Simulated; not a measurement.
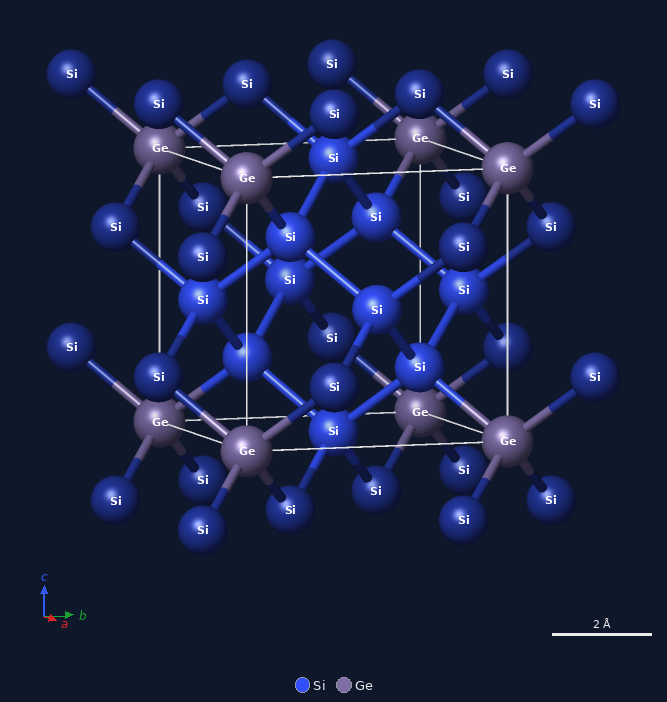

Fig. 1: The structure as given in the input (ball-and-stick view of the cell of the calculation, seen slightly off an axis; neighbours outside the cell are drawn fainter). An atom can appear more than once, as a periodic image.

## GeSi$_{7}$: single-point calculation

GeSi$_{7}$ (P-43m, 8 atoms in the cell), computed with DFT, PBE, plane waves, PAW, no spin polarisation.

The structure derives from a Materials Project entry. The geometry comes from this level: r2SCAN (a point of a series of volumes). It belongs to a series of runs on one base structure; here: volume +8%.

Input file
```yaml
crystal:
  lattice:
    - [5.6105059411, 0.0, 0.0]
    - [0.0, 5.6105059411, 0.0]
    - [0.0, 0.0, 5.6105059411]
  atoms:
    - { symbol: Si, position: [0.2524916687, 0.2524916687, 0.2524916687] }
    - { symbol: Si, position: [0.0, 0.5, 0.5] }
    - { symbol: Si, position: [0.5, 0.5, 0.0] }
    - { symbol: Si, position: [0.5, 0.0, 0.5] }
    - { symbol: Si, position: [0.7475083313, 0.2524916687, 0.7475083313] }
    - { symbol: Si, position: [0.7475083313, 0.7475083313, 0.2524916687] }
    - { symbol: Si, position: [0.2524916687, 0.7475083313, 0.7475083313] }
    - { symbol: Ge, position: [0.0, 0.0, 0.0] }
kpoints:
  mp_grid: { grid: [2, 2, 2] }
hamiltonian:
  xc: pbe
scf:
  occupations: { method: fermi_dirac, width: 0.02 }
  n_extra_bands: 6
output:
  forces: true
  stress: true
  eigenvalues: true
basis:
  ecutwfc: 260
```

Hardware: 2 threads of Arm Neoverse V2, 24 GiB of memory available, shared host.

Run as:
```bash
dft run input.yaml --threads 2 --pin off --max-ram 3686MiB --backend cpu --events-out ev --progress --plain --runs-dir out
```

Output
```
Warning: basis.ecutwfc = 260 eV is below the records' recommended 420 eV, and the density's cutoff is lower with it unless basis.ecutrho_ratio is high enough to keep the records' density cutoff: compare with a run at a higher cutoff
scf.n_extra_bands = 6 over 21 filled bands (N_el = 42.0): the run solves 27 bands
Engine: dft, aarch64-unknown-linux-gnu
Pseudopotentials: kind: paw
Pseudopotential: Si, paw, valence charge 4, recommended cutoff 420 eV (normal), Si.paw
Pseudopotential: Ge, paw, valence charge 14, recommended cutoff 420 eV (normal), Ge.paw
Functional definition: PBE
  parameter kappa = 0.804
  parameter beta = 0.06672455060314922
  exchange = pbe_x(kappa = kappa, mu = beta*pi^2/3)
  correlation = pbe_c(beta = beta)
Crystal: 8 atoms, lattice volume = 176.606 Å³
Basis set: ecut = 260 eV, 1743 PW (Γ), exchange–correlation on 60×60×60 points (8 copies of the dense FFT grid, shifted against one another)
Bands: 27, of which v1, the nominal top of the filled ones, is band 21 counted from 1 (20 counted from 0)
Symmetry: 24 space group operations
Space group: P-43m (ITA 215), of the structure as read, at distance tolerance 5.6e-5 Å
k-points: 4 of 8
Non-local potential: Si, projectors of the file, l = 0: 2, l = 1: 2, l = 2: 2
Non-local potential: Ge, projectors of the file, l = 0: 2, l = 1: 2, l = 2: 3, l = 3: 1
PAW form: soft (Blöchl's): semilocal exchange-correlation on the pseudo side does not see the compensation charge
PAW one-centre angular grid: Si, 110 points (default); XC on 64 Gauss nodes
PAW one-centre angular grid: Ge, 590 points (default); XC on 64 Gauss nodes
Initial density: superposition of atomic densities (neutral atoms: chi_scale 0, normalization atom), corrected by the library's trained network
Initial wavefunctions: pseudopotential atomic-orbital guess
Functional: x = pbe(κ = 0.804, μ = 0.2195149727645171), c = pbe(β = 0.06672455060314922)
SCF iter   1: F=—  HF=-8743.543470 eV  |F-HF|=—  |Δ(HF+E_count)|=         —  Δρ=2.39e-3  dr2=4.20e-3  ethr=1.77e-3  ⟨swp⟩=6.5  Hψ=511  notcnv=0
preconditioner: auto → Resta (q_TF=auto, 2.147 Å⁻¹)  ε∞=5.5  [insulator: Δε(μ)=0.533 eV  Ē_g=7.423 eV  σ=0.020 eV  W_gap=1.00  n_scr=26 (ndim 8)  ℏωp=15.8 eV  f_vac=0.001  D(μ)=0.00/eV (n_scr^D=0)  ε∞_Penn≈5.5]
SCF iter   2: F=—  HF=-8743.479132 eV  |F-HF|=—  |Δ(HF+E_count)|=   6.43e-2  Δρ=3.04e-3  dr2=1.22e-2  ethr=9.99e-6  ⟨swp⟩=2.5  Hψ=246  notcnv=0  defer=4
SCF iter   3: F=—  HF=-8743.478096 eV  |F-HF|=—  |Δ(HF+E_count)|=   1.04e-3  Δρ=1.34e-3  dr2=1.97e-3  ethr=9.99e-6  ⟨swp⟩=2.0  Hψ=180  notcnv=0  defer=4
SCF iter   4: F=—  HF=-8743.477346 eV  |F-HF|=—  |Δ(HF+E_count)|=   7.50e-4  Δρ=1.65e-4  dr2=5.15e-5  ethr=4.70e-6  ⟨swp⟩=2.0  Hψ=164  notcnv=0  defer=4
SCF iter   5: F=—  HF=-8743.477922 eV  |F-HF|=—  |Δ(HF+E_count)|=   5.76e-4  Δρ=3.45e-5  dr2=3.40e-6  ethr=1.23e-7  ⟨swp⟩=2.0  Hψ=184  notcnv=0  defer=4
SCF iter   6: F=—  HF=-8743.477927 eV  |F-HF|=—  |Δ(HF+E_count)|=   4.99e-6  Δρ=7.45e-6  dr2=1.71e-7  ethr=8.09e-9  ⟨swp⟩=2.0  Hψ=167  notcnv=0  defer=4
SCF iter   7: F=-8743.477927 eV  HF=-8743.477927 eV  |F-HF|=2.01e-9  |Δ(HF+E_count)|=   2.44e-7  Δρ=2.03e-6  dr2=9.84e-9  ethr=2.38e-10  ⟨swp⟩=8.5  Hψ=467  notcnv=0
SCF 1 converged in 7 iterations: F = -8743.477927 eV  dr2 = 9.84e-9
  greatest PAW one-centre occupation: 0.996 electrons in one spin orbital (limit 2), on the Ge atom at site 7 (counted from 0), in its partial waves of l = 2
```

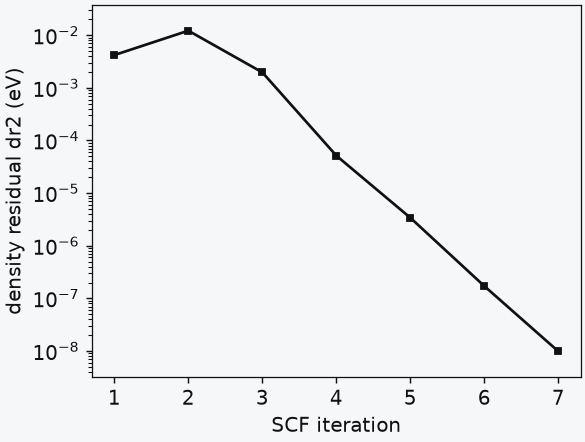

Fig. 2: Convergence of the self-consistent field: density residual dr2 against the SCF iteration. The residual comes down, with one marked jump up, by a factor of about 3, at step 2.

```
SCF converged after 7 iterations
Free energy (F): -8743.477927 eV
Harris-Foulkes:  -8743.477927 eV  (|F-HF|=2.01e-9)
Internal energy: -8743.477927 eV  (E = F + TS)
E sigma→0 (E₀):  -8743.477927 eV
Entropy (-TS):   -0.000001 eV (-0.000 meV/atom)
Fermi energy:    6.026873 eV
--- Per-component energies (eV) ---
  E_band       = -163.013502
  E_kinetic    = 386.672644
  E_local      = -3287.226747  (includes V_loc(G=0)·N_el)
  E_nonlocal   = 609.412686
  E_hartree    = 1434.652030
  E_xc         = -457.476169
  E_vxc        = -386.065551  (∫ρ·V_xc dr)
  E_paw        = -5620.451702  (= ΣΔE_a)
  E_vpaw       = -355.071134  (= ΣTr[D̂ρ^β])
  E_aug_tail   = -0.039783  (compensation charges beyond the density's cutoff)
  E_ewald      = -1809.020887
  E_smearing   = -0.000001  (= −TS)
  E_closure    = 0.000000  (closes the sum)
  Σ components = -8743.477927   (vs F -8743.477927, Δ=0.00e0)
--- Forces (eV/Å), atoms counted from 1 ---
  atom   1  Si     0.03936559     0.03936559     0.03936559
  atom   2  Si    -0.00000000    -0.00000000    -0.00000000
  atom   3  Si    -0.00000000    -0.00000000     0.00000000
  atom   4  Si    -0.00000000    -0.00000000     0.00000000
  atom   5  Si    -0.03936559     0.03936559    -0.03936559
  atom   6  Si    -0.03936559    -0.03936559     0.03936559
  atom   7  Si     0.03936559    -0.03936559    -0.03936559
  atom   8  Ge    -0.00000000     0.00000000    -0.00000000
  max |Σ_I F_I| component: 6.94e-18 eV/Å
--- Stress (GPa, compression-positive) ---
       -3.945292      -0.000000      -0.000000
        0.000000      -3.945292      -0.000000
       -0.000000      -0.000000      -3.945292
  P = ⅓ Tr σ = -3.9453 GPa (-39.453 kbar)
--- Band table (eV) ---
  k-point 0: bands = ["-19.0883", "-19.0883", "-19.0883", "-19.0830", "-19.0830", "-5.7954", "-2.4021", "-1.8847", "-1.8847", "-1.8550", "-1.8550", "-1.8550", "3.0438", "3.0438", "3.0438", "3.1076", "3.1076", "3.1076", "5.7542", "5.7542", "5.7542", "6.2776", "6.6296", "6.6296", "6.6296", "6.6956", "6.6956"]
  k-point 1: bands = ["-19.0908", "-19.0692", "-19.0692", "-19.0589", "-19.0553", "-4.8862", "-4.7067", "-2.1148", "-1.7660", "-1.7240", "-1.7240", "1.9635", "2.1058", "2.2121", "2.2121", "2.2382", "2.2994", "3.9280", "3.9280", "4.0568", "4.0568", "6.8322", "6.9961", "8.7834", "8.7844", "9.9871", "10.0383"]
  k-point 2: bands = ["-19.0642", "-19.0642", "-19.0640", "-19.0494", "-19.0484", "-4.1876", "-3.8365", "-3.8189", "-3.8189", "0.0276", "0.3452", "0.3744", "0.3744", "2.2235", "2.3005", "2.3005", "2.3165", "4.3768", "4.4788", "4.5663", "4.5663", "7.9832", "7.9832", "8.0108", "8.2514", "10.2743", "10.3080"]
  k-point 3: bands = ["-19.0645", "-19.0645", "-19.0645", "-19.0351", "-19.0351", "-3.9887", "-3.5851", "-3.5851", "-3.5851", "-1.1451", "-0.8647", "-0.8647", "-0.8647", "4.5009", "4.5009", "4.5468", "4.5468", "4.5468", "4.7314", "4.7314", "4.7314", "6.5098", "6.9253", "6.9253", "6.9253", "8.9951", "8.9951"]
```

Key numbers

| quantity | value |
| --- | --- |
| outcome | converged |
| space group (tolerance 0.01 Å) | P-43m (215) |
| electrons treated | 42 |
| free energy | −8743.4779 eV |
| Fermi energy | 6.027 eV |
| band gap | 0.52 eV |
| pressure | −3.95 GPa |
| largest force (length of the vector) | 0.068 eV/Å |
| peak memory | 0.3 GiB |

Notes

The program warns: the cutoff is below the recommended one. The k-point mesh is coarse for a cell of this size, so the results may not be converged.

The PBE single point behind this (8 atoms in its input) took 0.47 s (wall time) on 2 threads of Arm Neoverse V2. The machine was shared, so the time is rough. The program was a development build.
